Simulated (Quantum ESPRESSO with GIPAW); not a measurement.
# Parts of the ²⁹Si shielding in Si

Si in the cubic space group I4̄3m. GIPAW with PBEsol, as programmed for Quantum ESPRESSO, gave the shielding tensors, after the atoms had been relaxed in the given cell. The method adds up four parts: the currents of the core electrons, of the valence electrons as smooth waves, and two corrections for what these waves miss close to the nucleus, one diamagnetic and one paramagnetic.

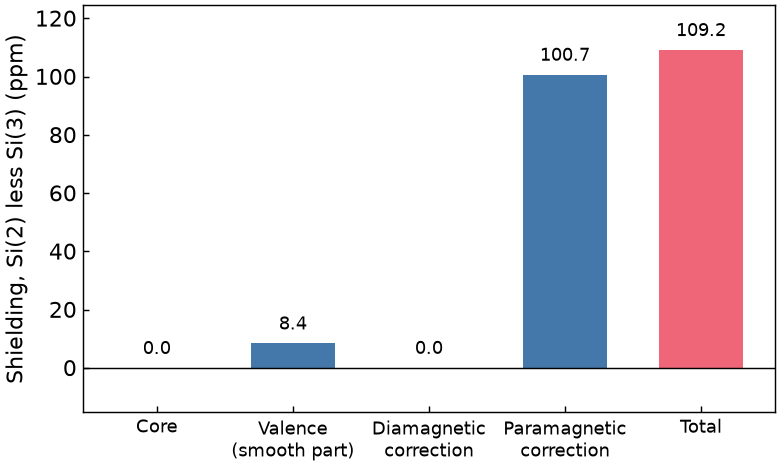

```
 site                 neighbours   core  valence  diamagnetic corr. paramagnetic corr. shielding (ppm)
Si(3)          four Si at 2.36 Å  836.9    −13.5                1.7              −513.0            312.1
Si(4)  four Si at 2.34 to 2.40 Å  836.9    −12.4                1.7              −478.3            347.9
Si(1)          four Si at 2.36 Å  836.9     −8.4                1.7              −430.2            400.1
Si(2)  four Si at 2.34 to 2.36 Å  836.9     −5.1                1.8              −412.3            421.3
```

Si(2) is shielded by 109.2 ppm more than Si(3). Most of this, 100.7 ppm, comes from the paramagnetic correction. The core part is that of the free atom and so the same on both. Paramagnetic currents need empty states that the field can mix in, so they answer to bonding far more than diamagnetic ones do. This is not the usual form of Si, which has the space group Fd3̄m.

Values given without a source come from calculations.

Wall times in the study that this comes from, which may hold more runs than are used here (PBEsol, Si, 23 atoms, k-mesh 5×5×5, cutoff 55 Ry), all on 8 MPI ranks of Arm Neoverse V2, shared host:

| program | run | wall time |
| --- | --- | --- |
| Quantum ESPRESSO's pw.x | SCF | 3.1 min |
| Quantum ESPRESSO's gipaw.x | NMR shieldings | 24 min |

Each time is that of one step. Some steps read the files of earlier runs, which need not all be listed here.

[This study's Quantum ESPRESSO runs used a patched development version (8.0dev).]
